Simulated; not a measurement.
System: TiO$_{2}$, space group I4_1/amd, 6 atoms in the cell.

Space group I4_1/amd:1 (No. 141). a = 3.778 Å, b = 3.778 Å, c = 9.583 Å, α = 90.00°, β = 90.00°, γ = 90.00°
| atom | site | symmetry | x | y | z |
| --- | --- | --- | --- | --- | --- |
| Ti | 4a | -4m2 | 0.0000 | 0.0000 | 0.0000 |
| O | 8e | 2mm. | 0.0000 | 0.0000 | 0.2073 |

Level of theory: DFT, LDA, plane waves, PAW, no spin polarisation, 10×10×10 k mesh, 420 eV cutoff.

Predict the main features of the density of states.

There is a gap; over the k points computed it is 2.05 eV (indirect; the smallest direct gap is 2.38 eV). The upper group of valence states starts about 4.7 eV under the valence-band top (which lies at −1.0 eV on this axis), with a gap beneath it; it holds about 24 electrons a cell.

The cell is at −7 GPa in this functional.

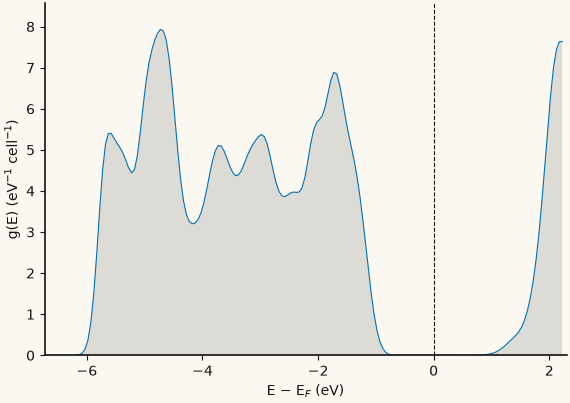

Density of states. Energies are counted from the Fermi level, put mid-gap where there is a gap. The curve is built from the levels of the k mesh with Gaussians 0.3 eV wide, which also blur the band edges.
